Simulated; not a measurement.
# SiH₄ (singlet): wB97M-V, B2PLYP, RKS PBE0, RPA-PBE over a scan of the scale of all distances, 6-31G

Aim: run SiH₄ (singlet) with these functionals over a scan of the scale of all distances, and hold them against the top wave-function level at the same points.

Computed with an electronic-structure code, Gaussian basis. Level: 6-31G, all electrons in the functionals, frozen cores in the correlation of double hybrids and RPA.

To be run: wB97M-V, B2PLYP, RKS PBE0, RPA-PBE, at 0.866; 1.000; 1.102; 1.288; 1.475; 1.743; 2.012; 2.431 (not every functional at every point).

13 further runs of the same task are left out: 2 for a known fault of the program, 8 that didn't finish, 3 set aside as unsound or not needed.

### 1 The geometry

The geometry derives from a PBE0/def2-TZVP stationary point (not a proven minimum). All distances are scaled together.

5 atoms, charge 0, spin multiplicity 1.

Atoms are counted from 1 here; the program's logs count them from 0.

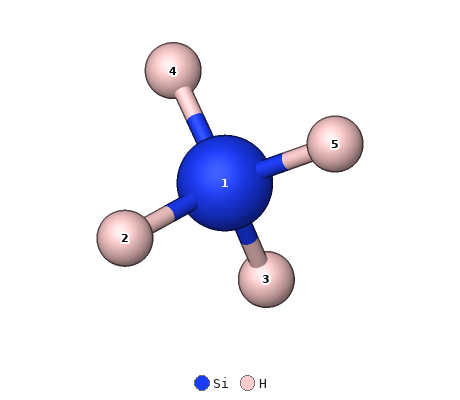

The structure; silicon blue, hydrogen pink; atoms are numbered from 1 in the order of the file.

As a file:

```mol
H4Si
  3D, bonds by distance, orders not assigned

  5  4  0  0  0  0  0  0  0  0999 V2000
    0.0000    0.0000    0.0000 Si  0  0
    0.8558    0.8587    0.8568 H   0  0
   -0.8596   -0.8544    0.8574 H   0  0
   -0.8547    0.8555   -0.8611 H   0  0
    0.8584   -0.8599   -0.8531 H   0  0
  1  2  8  0
  1  3  8  0
  1  4  8  0
  1  5  8  0
M  END
```

No dispersion term is added; wB97M-V holds VV10 nonlocal correlation.

The geometry shown and the zero of energy belong to the point 1.000. The yardstick, FCI, and other wave-function levels (R restricted, U unrestricted, valence and pair active spaces) come from earlier runs.

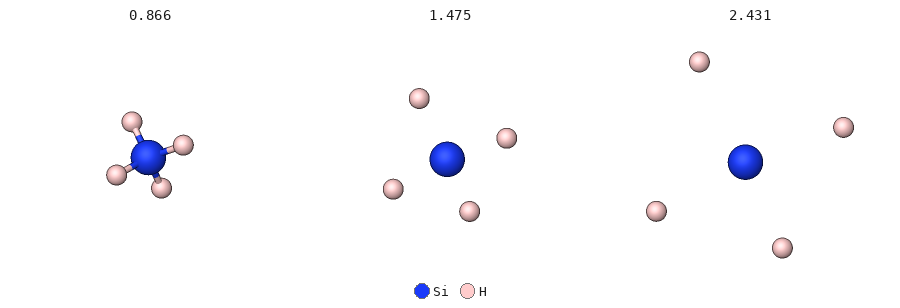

Three points of the scan; sticks are drawn by distance.

### 2 wB97M-V, 0.866

in.yaml

```yaml
crystal:
  periodic: [false, false, false]
  atoms:
    - {symbol: Si, position_ang: [0.000000, 0.000000, 0.000000]}
    - {symbol: H, position_ang: [0.741166, 0.743673, 0.742015]}
    - {symbol: H, position_ang: [-0.744371, -0.739931, 0.742548]}
    - {symbol: H, position_ang: [-0.740196, 0.740893, -0.745755]}
    - {symbol: H, position_ang: [0.743401, -0.744635, -0.738808]}
basis:
  gaussian: {orbitals: 6-31G}
hamiltonian: {xc: {name: wB97M-V}}
output: {orbitals: {seedname: orbitals}}
```

The run is started by

```
> dft run in.yaml --threads 1 --pin off --events-out ev --progress --plain --max-ram 2393MiB
```

The program printed, cut to the lines that bear on the results:

```text
Functional definition: wB97M-V
  name "wB97M-V"
  cite "Mardirossian & Head-Gordon, J. Chem. Phys. 144, 214110 (2016) doi:10.1063/1.4952647"
  cite "Becke, J. Chem. Phys. 107, 8554 (1997) doi:10.1063/1.475007"
  cite "Vydrov & Van Voorhis, J. Chem. Phys. 133, 244103 (2010) doi:10.1063/1.3521275"
  # Of w^i u^j: cxij and so on, Table III.
[...]
  gx(w, u) = 1 - cx + cx01*u + cx10*w
  gss(w, u) = css00 + css04*u^4 + css10*w + css20*w^2 + css43*w^4*u^3
  gos(w, u) = cos00 + cos10*w + (cos20 + cos21*u)*w^2 + (cos60 + cos61*u)*w^6
[...]
      + integral(e_c_pw_mod_opposite_spin*gos(b97_w_opposite, b97_u_opposite)) + vv10(b, c)
268 factors; integrals over basis functions are off by at most 1.2e-4 eV
116 factors; integrals over basis functions are off by at most 1.6e-6 eV
[...]
mean field -7937.61879694 eV, -291.7021104764 hartree, gradient 1.6e-5 eV, S^2 0.000000; 0 other end points of the search recorded, 0 dependent functions left out
reference -7937.61882895 eV, -291.7021116528 hartree; 9, 9 occupied and 12, 12 virtual orbitals, 268 factors
Total energy: -7937.61882895 eV, -291.7021116528 hartree
```

It took 0.72 s on 1 thread of Intel Xeon 6975P-C, shared host.

### 3 wB97M-V, 1.000

in.yaml

```yaml
crystal:
  periodic: [false, false, false]
  atoms:
    - {symbol: Si, position_ang: [0.000000, 0.000000, 0.000000]}
    - {symbol: H, position_ang: [0.855850, 0.858745, 0.856831]}
    - {symbol: H, position_ang: [-0.859551, -0.854424, 0.857445]}
    - {symbol: H, position_ang: [-0.854730, 0.855535, -0.861149]}
    - {symbol: H, position_ang: [0.858431, -0.859856, -0.853127]}
basis:
  gaussian: {orbitals: 6-31G}
hamiltonian: {xc: {name: wB97M-V}}
output: {orbitals: {seedname: orbitals}}
```

Same command.

The program printed, cut to the lines that bear on the results:

```text
Functional definition: wB97M-V
  name "wB97M-V"
  cite "Mardirossian & Head-Gordon, J. Chem. Phys. 144, 214110 (2016) doi:10.1063/1.4952647"
  cite "Becke, J. Chem. Phys. 107, 8554 (1997) doi:10.1063/1.475007"
  cite "Vydrov & Van Voorhis, J. Chem. Phys. 133, 244103 (2010) doi:10.1063/1.3521275"
  # Of w^i u^j: cxij and so on, Table III.
[...]
  gx(w, u) = 1 - cx + cx01*u + cx10*w
[...]
268 factors; integrals over basis functions are off by at most 1.8e-4 eV
116 factors; integrals over basis functions are off by at most 2.3e-6 eV
[...]
mean field -7939.80100550 eV, -291.7823051617 hartree, gradient 1.7e-5 eV, S^2 0.000000; 0 other end points of the search recorded, 0 dependent functions left out
reference -7939.80103819 eV, -291.7823063632 hartree; 9, 9 occupied and 12, 12 virtual orbitals, 268 factors
Total energy: -7939.80103819 eV, -291.7823063632 hartree
```

It took 0.72 s on 1 thread of Intel Xeon 6975P-C, shared host.

### 4 wB97M-V, 1.102

in.yaml

```yaml
crystal:
  periodic: [false, false, false]
  atoms:
    - {symbol: Si, position_ang: [0.000000, 0.000000, 0.000000]}
    - {symbol: H, position_ang: [0.943147, 0.946337, 0.944227]}
    - {symbol: H, position_ang: [-0.947225, -0.941575, 0.944905]}
    - {symbol: H, position_ang: [-0.941913, 0.942799, -0.948986]}
    - {symbol: H, position_ang: [0.945991, -0.947561, -0.940146]}
basis:
  gaussian: {orbitals: 6-31G}
hamiltonian: {xc: {name: wB97M-V}}
output: {orbitals: {seedname: orbitals}}
```

The command is unchanged.

The program printed:

```text
Functional definition: wB97M-V
  name "wB97M-V"
  cite "Mardirossian & Head-Gordon, J. Chem. Phys. 144, 214110 (2016) doi:10.1063/1.4952647"
  cite "Becke, J. Chem. Phys. 107, 8554 (1997) doi:10.1063/1.475007"
  cite "Vydrov & Van Voorhis, J. Chem. Phys. 133, 244103 (2010) doi:10.1063/1.3521275"
  # Of w^i u^j: cxij and so on, Table III.
  parameter omega = 0.3/bohr
  parameter cx = 0.15
  parameter cx01 = 1.007
  parameter cx10 = 0.259
  parameter css00 = 0.443
  parameter css04 = -1.437
  parameter css10 = -4.535
  parameter css20 = -3.390
  parameter css43 = 4.278
  parameter cos00 = 1.000
  parameter cos10 = 1.358
  parameter cos20 = 2.924
  parameter cos21 = -8.812
  parameter cos60 = -1.390
  parameter cos61 = 9.142
  parameter b = 6.0
  parameter c = 0.01
  gx(w, u) = 1 - cx + cx01*u + cx10*w
  gss(w, u) = css00 + css04*u^4 + css10*w + css20*w^2 + css43*w^4*u^3
  gos(w, u) = cos00 + cos10*w + (cos20 + cos21*u)*w^2 + (cos60 + cos61*u)*w^6
  exchange = spin_sum(e_x_unif_sr(omega)*gx(b97_w, b97_u_x)) + cx*exact_x_sr(omega) + exact_x_lr(omega)
  correlation = spin_sum(e_c_pw_mod_same_spin*gss(b97_w, b97_u_same))
      + integral(e_c_pw_mod_opposite_spin*gos(b97_w_opposite, b97_u_opposite)) + vv10(b, c)
268 factors; integrals over basis functions are off by at most 2.1e-4 eV
116 factors; integrals over basis functions are off by at most 2.5e-6 eV
mean field evaluation 1: about -7939.1258 eV, gradient 4.0e0 eV
mean field evaluation 2: about -7939.2118 eV, gradient 1.2e0 eV
mean field evaluation 4: about -7939.2192 eV, gradient 2.6e-2 eV
mean field evaluation 8: about -7939.2160 eV, gradient 2.0e-4 eV
mean field -7939.21600863 eV, -291.7608069232 hartree, gradient 1.4e-5 eV, S^2 0.000000; 0 other end points of the search recorded, 0 dependent functions left out
reference -7939.21604220 eV, -291.7608081570 hartree; 9, 9 occupied and 12, 12 virtual orbitals, 268 factors
Total energy: -7939.21604220 eV, -291.7608081570 hartree
```

Wall time 0.69 s (1 thread of Intel Xeon 6975P-C, shared host).

From 1.000: +0.585 eV.

### 5 wB97M-V, 1.288

in.yaml

```yaml
crystal:
  periodic: [false, false, false]
  atoms:
    - {symbol: Si, position_ang: [0.000000, 0.000000, 0.000000]}
    - {symbol: H, position_ang: [1.102335, 1.106064, 1.103598]}
    - {symbol: H, position_ang: [-1.107102, -1.100498, 1.104390]}
    - {symbol: H, position_ang: [-1.100893, 1.101929, -1.109160]}
    - {symbol: H, position_ang: [1.105659, -1.107494, -1.098827]}
basis:
  gaussian: {orbitals: 6-31G}
hamiltonian: {xc: {name: wB97M-V}}
output: {forces: true, orbitals: {seedname: orbitals}}
```

Same command.

The program printed:

```text
Functional definition: wB97M-V
  name "wB97M-V"
  cite "Mardirossian & Head-Gordon, J. Chem. Phys. 144, 214110 (2016) doi:10.1063/1.4952647"
  cite "Becke, J. Chem. Phys. 107, 8554 (1997) doi:10.1063/1.475007"
  cite "Vydrov & Van Voorhis, J. Chem. Phys. 133, 244103 (2010) doi:10.1063/1.3521275"
  # Of w^i u^j: cxij and so on, Table III.
  parameter omega = 0.3/bohr
  parameter cx = 0.15
  parameter cx01 = 1.007
  parameter cx10 = 0.259
  parameter css00 = 0.443
  parameter css04 = -1.437
  parameter css10 = -4.535
  parameter css20 = -3.390
  parameter css43 = 4.278
  parameter cos00 = 1.000
  parameter cos10 = 1.358
  parameter cos20 = 2.924
  parameter cos21 = -8.812
  parameter cos60 = -1.390
  parameter cos61 = 9.142
  parameter b = 6.0
  parameter c = 0.01
  gx(w, u) = 1 - cx + cx01*u + cx10*w
  gss(w, u) = css00 + css04*u^4 + css10*w + css20*w^2 + css43*w^4*u^3
  gos(w, u) = cos00 + cos10*w + (cos20 + cos21*u)*w^2 + (cos60 + cos61*u)*w^6
  exchange = spin_sum(e_x_unif_sr(omega)*gx(b97_w, b97_u_x)) + cx*exact_x_sr(omega) + exact_x_lr(omega)
  correlation = spin_sum(e_c_pw_mod_same_spin*gss(b97_w, b97_u_same))
      + integral(e_c_pw_mod_opposite_spin*gos(b97_w_opposite, b97_u_opposite)) + vv10(b, c)
268 factors; integrals over basis functions are off by at most 1.9e-4 eV
116 factors; integrals over basis functions are off by at most 3.6e-6 eV
mean field evaluation 1: about -7936.0459 eV, gradient 5.2e0 eV
mean field evaluation 2: about -7936.1797 eV, gradient 2.4e0 eV
mean field evaluation 4: about -7936.2089 eV, gradient 5.7e-2 eV
mean field evaluation 8: about -7936.1975 eV, gradient 1.2e-3 eV
mean field -7936.19754328 eV, -291.6498803678 hartree, gradient 6.7e-5 eV, S^2 0.000000; 0 other end points of the search recorded, 0 dependent functions left out
the calculation of the forces begins
reference -7936.19757808 eV, -291.6498816464 hartree; 9, 9 occupied and 12, 12 virtual orbitals, 268 factors
Total energy: -7936.19757808 eV, -291.6498816464 hartree
Atom 0 at     0.000000     0.000000     0.000000 Å, force     0.000000     0.000000     0.000001 eV/Å
Atom 1 at     1.102335     1.106064     1.103598 Å, force    -1.851897    -1.858161    -1.854018 eV/Å
Atom 2 at    -1.107102    -1.100498     1.104390 Å, force     1.859905     1.848811    -1.855349 eV/Å
Atom 3 at    -1.100893     1.101929    -1.109160 Å, force     1.849474    -1.851215     1.863363 eV/Å
Atom 4 at     1.105659    -1.107494    -1.098827 Å, force    -1.857482     1.860565     1.846004 eV/Å
Dipole moment:    -0.000000     0.000000     0.000001 e Å
```

Run time: 0.84 s. Hardware: 1 thread of Intel Xeon 6975P-C, shared host.

From 1.000: +3.603 eV.

### 6 wB97M-V, 1.475

in.yaml

```yaml
crystal:
  periodic: [false, false, false]
  atoms:
    - {symbol: Si, position_ang: [0.000000, 0.000000, 0.000000]}
    - {symbol: H, position_ang: [1.262379, 1.266649, 1.263825]}
    - {symbol: H, position_ang: [-1.267838, -1.260276, 1.264732]}
    - {symbol: H, position_ang: [-1.260727, 1.261914, -1.270195]}
    - {symbol: H, position_ang: [1.266186, -1.268287, -1.258362]}
basis:
  gaussian: {orbitals: 6-31G}
magnetization: {spin_polarized: true, initial_magnetization: 0}
hamiltonian: {xc: {name: wB97M-V}}
output: {forces: true, orbitals: {seedname: orbitals}}
```

Same command.

The program printed:

```text
Functional definition: wB97M-V
  name "wB97M-V"
  cite "Mardirossian & Head-Gordon, J. Chem. Phys. 144, 214110 (2016) doi:10.1063/1.4952647"
  cite "Becke, J. Chem. Phys. 107, 8554 (1997) doi:10.1063/1.475007"
  cite "Vydrov & Van Voorhis, J. Chem. Phys. 133, 244103 (2010) doi:10.1063/1.3521275"
  # Of w^i u^j: cxij and so on, Table III.
  parameter omega = 0.3/bohr
  parameter cx = 0.15
  parameter cx01 = 1.007
  parameter cx10 = 0.259
  parameter css00 = 0.443
  parameter css04 = -1.437
  parameter css10 = -4.535
  parameter css20 = -3.390
  parameter css43 = 4.278
  parameter cos00 = 1.000
  parameter cos10 = 1.358
  parameter cos20 = 2.924
  parameter cos21 = -8.812
  parameter cos60 = -1.390
  parameter cos61 = 9.142
  parameter b = 6.0
  parameter c = 0.01
  gx(w, u) = 1 - cx + cx01*u + cx10*w
  gss(w, u) = css00 + css04*u^4 + css10*w + css20*w^2 + css43*w^4*u^3
  gos(w, u) = cos00 + cos10*w + (cos20 + cos21*u)*w^2 + (cos60 + cos61*u)*w^6
  exchange = spin_sum(e_x_unif_sr(omega)*gx(b97_w, b97_u_x)) + cx*exact_x_sr(omega) + exact_x_lr(omega)
  correlation = spin_sum(e_c_pw_mod_same_spin*gss(b97_w, b97_u_same))
      + integral(e_c_pw_mod_opposite_spin*gos(b97_w_opposite, b97_u_opposite)) + vv10(b, c)
268 factors; integrals over basis functions are off by at most 1.6e-4 eV
116 factors; integrals over basis functions are off by at most 6.4e-6 eV
mean field evaluation 1: about -7932.2988 eV, gradient 4.7e0 eV
mean field evaluation 2: about -7932.4789 eV, gradient 3.1e0 eV
mean field evaluation 4: about -7932.5729 eV, gradient 3.8e-1 eV
mean field evaluation 8: about -7932.5808 eV, gradient 8.7e-3 eV
mean field evaluation 16: about -7932.5808 eV, gradient 2.4e-5 eV
mean field -7932.58079712 eV, -291.5169673977 hartree, gradient 3.7e-6 eV, S^2 0.000000; 1 other end points of the search recorded, 0 dependent functions left out
the calculation of the forces begins
reference -7932.58083290 eV, -291.5169687125 hartree; 9, 9 occupied and 12, 12 virtual orbitals, 268 factors
Total energy: -7932.58083290 eV, -291.5169687125 hartree
Atom 0 at     0.000000     0.000000     0.000000 Å, force     0.000000     0.000000    -0.000000 eV/Å
Atom 1 at     1.262379     1.266649     1.263825 Å, force    -1.833641    -1.839844    -1.835742 eV/Å
Atom 2 at    -1.267838    -1.260276     1.264732 Å, force     1.841571     1.830586    -1.837058 eV/Å
Atom 3 at    -1.260727     1.261914    -1.270195 Å, force     1.831242    -1.832966     1.844994 eV/Å
Atom 4 at     1.266186    -1.268287    -1.258362 Å, force    -1.839171     1.842223     1.827806 eV/Å
Dipole moment:    -0.000000     0.000000     0.000000 e Å
```

Run time: 2 s. Hardware: 1 thread of Intel Xeon 6975P-C, shared host.

From the report: ⟨S²⟩ of the determinant 0.000 (pure singlet: 0.00).

From 1.000: +7.220 eV.

### 7 wB97M-V, 1.743

in.yaml

```yaml
crystal:
  periodic: [false, false, false]
  atoms:
    - {symbol: Si, position_ang: [0.000000, 0.000000, 0.000000]}
    - {symbol: H, position_ang: [1.491747, 1.496793, 1.493456]}
    - {symbol: H, position_ang: [-1.498197, -1.489261, 1.494527]}
    - {symbol: H, position_ang: [-1.489795, 1.491197, -1.500983]}
    - {symbol: H, position_ang: [1.496246, -1.498728, -1.487000]}
basis:
  gaussian: {orbitals: 6-31G}
magnetization: {spin_polarized: true, initial_magnetization: 0}
hamiltonian: {xc: {name: wB97M-V}}
output: {forces: true, orbitals: {seedname: orbitals}}
```

Same command.

The program printed:

```text
Functional definition: wB97M-V
  name "wB97M-V"
  cite "Mardirossian & Head-Gordon, J. Chem. Phys. 144, 214110 (2016) doi:10.1063/1.4952647"
  cite "Becke, J. Chem. Phys. 107, 8554 (1997) doi:10.1063/1.475007"
  cite "Vydrov & Van Voorhis, J. Chem. Phys. 133, 244103 (2010) doi:10.1063/1.3521275"
  # Of w^i u^j: cxij and so on, Table III.
  parameter omega = 0.3/bohr
  parameter cx = 0.15
  parameter cx01 = 1.007
  parameter cx10 = 0.259
  parameter css00 = 0.443
  parameter css04 = -1.437
  parameter css10 = -4.535
  parameter css20 = -3.390
  parameter css43 = 4.278
  parameter cos00 = 1.000
  parameter cos10 = 1.358
  parameter cos20 = 2.924
  parameter cos21 = -8.812
  parameter cos60 = -1.390
  parameter cos61 = 9.142
  parameter b = 6.0
  parameter c = 0.01
  gx(w, u) = 1 - cx + cx01*u + cx10*w
  gss(w, u) = css00 + css04*u^4 + css10*w + css20*w^2 + css43*w^4*u^3
  gos(w, u) = cos00 + cos10*w + (cos20 + cos21*u)*w^2 + (cos60 + cos61*u)*w^6
  exchange = spin_sum(e_x_unif_sr(omega)*gx(b97_w, b97_u_x)) + cx*exact_x_sr(omega) + exact_x_lr(omega)
  correlation = spin_sum(e_c_pw_mod_same_spin*gss(b97_w, b97_u_same))
      + integral(e_c_pw_mod_opposite_spin*gos(b97_w_opposite, b97_u_opposite)) + vv10(b, c)
268 factors; integrals over basis functions are off by at most 1.1e-4 eV
116 factors; integrals over basis functions are off by at most 7.1e-6 eV
mean field evaluation 1: about -7927.3768 eV, gradient 6.5e0 eV
mean field evaluation 2: about -7927.5661 eV, gradient 6.4e0 eV
mean field evaluation 4: about -7928.0053 eV, gradient 4.9e-1 eV
mean field evaluation 8: about -7928.0160 eV, gradient 2.1e-2 eV
mean field evaluation 16: about -7928.1319 eV, gradient 7.7e-1 eV
mean field evaluation 32: about -7928.6545 eV, gradient 1.4e-5 eV
mean field evaluation 64: about -7928.6840 eV, gradient 4.2e-4 eV
mean field evaluation 96: about -7911.7584 eV, gradient 1.7e1 eV
mean field evaluation 128: about -7928.1719 eV, gradient 1.8e0 eV
mean field -7928.68403282 eV, -291.3737639510 hartree, gradient 4.4e-6 eV, S^2 1.460674; 12 other end points of the search recorded, 0 dependent functions left out
the calculation of the forces begins
reference -7928.68407029 eV, -291.3737653282 hartree; 9, 9 occupied and 12, 12 virtual orbitals, 268 factors
WARN: the results are in doubt because the forces break the atoms' symmetry
Total energy: -7928.68407029 eV, -291.3737653282 hartree
Atom 0 at     0.000000     0.000000     0.000000 Å, force     0.595908     0.592354    -0.594448 eV/Å
Atom 1 at     1.491747     1.496793     1.493456 Å, force    -0.937753    -0.940852    -0.923119 eV/Å
Atom 2 at    -1.498197    -1.489261     1.494527 Å, force     0.361585     0.359428    -0.360699 eV/Å
Atom 3 at    -1.489795     1.491197    -1.500983 Å, force     0.920818    -0.937364     0.943491 eV/Å
Atom 4 at     1.496246    -1.498728    -1.487000 Å, force    -0.940558     0.926434     0.934775 eV/Å
Dipole moment:    -0.168679    -0.167673     0.168266 e Å
In doubt: the forces break the atoms' symmetry
```

Wall time 8.5 s (1 thread of Intel Xeon 6975P-C, shared host).

From the report: ⟨S²⟩ of the determinant 1.461 (pure singlet: 0.00). The determinant is far from a pure spin state, so its energy mixes those of several spin states (harmless only where they are near-degenerate, as at dissociation). The program marks this result as in doubt; its last lines say why.

From 1.000: +11.117 eV.

### 8 wB97M-V, 2.012

in.yaml

```yaml
crystal:
  periodic: [false, false, false]
  atoms:
    - {symbol: Si, position_ang: [0.000000, 0.000000, 0.000000]}
    - {symbol: H, position_ang: [1.721970, 1.727795, 1.723943]}
    - {symbol: H, position_ang: [-1.729416, -1.719101, 1.725180]}
    - {symbol: H, position_ang: [-1.719717, 1.721336, -1.732632]}
    - {symbol: H, position_ang: [1.727164, -1.730029, -1.716491]}
basis:
  gaussian: {orbitals: 6-31G}
magnetization: {spin_polarized: true, initial_magnetization: 0}
hamiltonian: {xc: {name: wB97M-V}}
output: {forces: true, orbitals: {seedname: orbitals}}
```

Launched as before.

The program printed:

```text
Functional definition: wB97M-V
  name "wB97M-V"
  cite "Mardirossian & Head-Gordon, J. Chem. Phys. 144, 214110 (2016) doi:10.1063/1.4952647"
  cite "Becke, J. Chem. Phys. 107, 8554 (1997) doi:10.1063/1.475007"
  cite "Vydrov & Van Voorhis, J. Chem. Phys. 133, 244103 (2010) doi:10.1063/1.3521275"
  # Of w^i u^j: cxij and so on, Table III.
  parameter omega = 0.3/bohr
  parameter cx = 0.15
  parameter cx01 = 1.007
  parameter cx10 = 0.259
  parameter css00 = 0.443
  parameter css04 = -1.437
  parameter css10 = -4.535
  parameter css20 = -3.390
  parameter css43 = 4.278
  parameter cos00 = 1.000
  parameter cos10 = 1.358
  parameter cos20 = 2.924
  parameter cos21 = -8.812
  parameter cos60 = -1.390
  parameter cos61 = 9.142
  parameter b = 6.0
  parameter c = 0.01
  gx(w, u) = 1 - cx + cx01*u + cx10*w
  gss(w, u) = css00 + css04*u^4 + css10*w + css20*w^2 + css43*w^4*u^3
  gos(w, u) = cos00 + cos10*w + (cos20 + cos21*u)*w^2 + (cos60 + cos61*u)*w^6
  exchange = spin_sum(e_x_unif_sr(omega)*gx(b97_w, b97_u_x)) + cx*exact_x_sr(omega) + exact_x_lr(omega)
  correlation = spin_sum(e_c_pw_mod_same_spin*gss(b97_w, b97_u_same))
      + integral(e_c_pw_mod_opposite_spin*gos(b97_w_opposite, b97_u_opposite)) + vv10(b, c)
268 factors; integrals over basis functions are off by at most 2.2e-4 eV
116 factors; integrals over basis functions are off by at most 1.5e-5 eV
mean field evaluation 1: about -7922.9198 eV, gradient 9.3e0 eV
mean field evaluation 2: about -7922.0422 eV, gradient 1.5e1 eV
mean field evaluation 4: about -7924.5385 eV, gradient 4.0e-1 eV
mean field evaluation 8: about -7924.5400 eV, gradient 1.2e-2 eV
mean field evaluation 16: about -7924.7786 eV, gradient 1.5e0 eV
mean field evaluation 32: about -7927.1063 eV, gradient 6.3e-5 eV
mean field evaluation 64: about -7927.3585 eV, gradient 1.3e-1 eV
mean field evaluation 96: about -7927.3595 eV, gradient 3.8e-4 eV
mean field evaluation 128: about -7926.7934 eV, gradient 2.6e0 eV
mean field evaluation 160: about -7927.3354 eV, gradient 3.6e-1 eV
mean field -7927.35954336 eV, -291.3250898611 hartree, gradient 2.0e-5 eV, S^2 2.383197; 14 other end points of the search recorded, 0 dependent functions left out
the calculation of the forces begins
reference -7927.35958198 eV, -291.3250912805 hartree; 9, 9 occupied and 12, 12 virtual orbitals, 268 factors
WARN: the results are in doubt because the forces break the atoms' symmetry
Total energy: -7927.35958198 eV, -291.3250912805 hartree
Atom 0 at     0.000000     0.000000     0.000000 Å, force     0.327925     0.325969    -0.327125 eV/Å
Atom 1 at     1.721970     1.727795     1.723943 Å, force    -0.358218    -0.359254    -0.321072 eV/Å
Atom 2 at    -1.729416    -1.719101     1.725180 Å, force     0.069340     0.068926    -0.069171 eV/Å
Atom 3 at    -1.719717     1.721336    -1.732632 Å, force     0.320197    -0.357983     0.360275 eV/Å
Atom 4 at     1.727164    -1.730029    -1.716491 Å, force    -0.359244     0.322342     0.357093 eV/Å
Dipole moment:    -0.119863    -0.119148     0.119572 e Å
In doubt: the forces break the atoms' symmetry
```

It took 13 s on 1 thread of Intel Xeon 6975P-C, shared host.

From the report: ⟨S²⟩ of the determinant 2.383 (pure singlet: 0.00). The determinant is far from a pure spin state, so its energy mixes those of several spin states (harmless only where they are near-degenerate, as at dissociation). The program marks this result as in doubt; its last lines say why.

From 1.000: +12.441 eV.

[end of part 1 of 3]
